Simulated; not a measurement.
# The band structure of MoS₂, by element

A single layer of MoS₂ with a hexagonal cell, 3.1 Å from its lowest to its highest nuclei; a = 3.169 Å in the plane. Computed with PBE and spin–orbit coupling (a plane-wave cutoff of 300 eV and 12 × 12 × 1 k-points). The size of the dots shows how much of each state lies on each element, as shares of the weight projected on atoms.

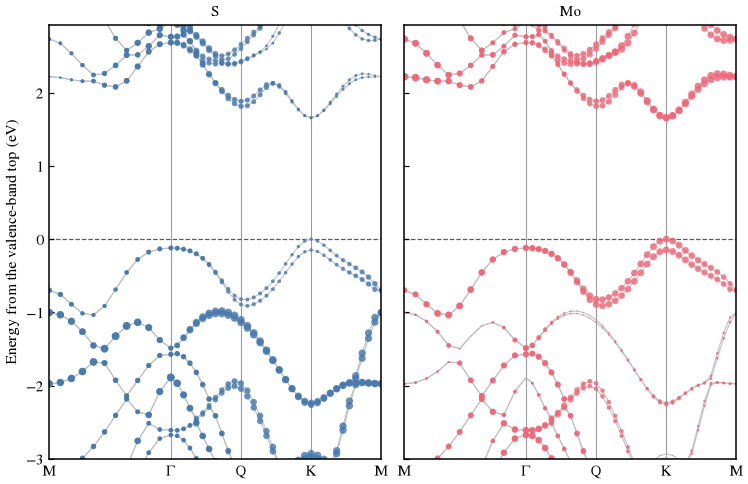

At the valence-band top, at K, 81 % of the weight lies on Mo and 19 % on S. At the conduction-band bottom, at K, 86 % of the weight lies on Mo and 14 % on S. Both band edges lie at K on this path. The gap is 1.66 eV and direct on this path, to within 0.01 eV. Gaps from PBE tend to fall short of measured ones, often by a third or more.

Measured cost: 26 s on 4 threads of Intel Xeon at 2.50GHz (Skylake/Cascade Lake), shared host (SCF and bands, PBE, spin-orbit, MoS2, 3 atoms, k-mesh 12×12×1, cutoff 300 eV).
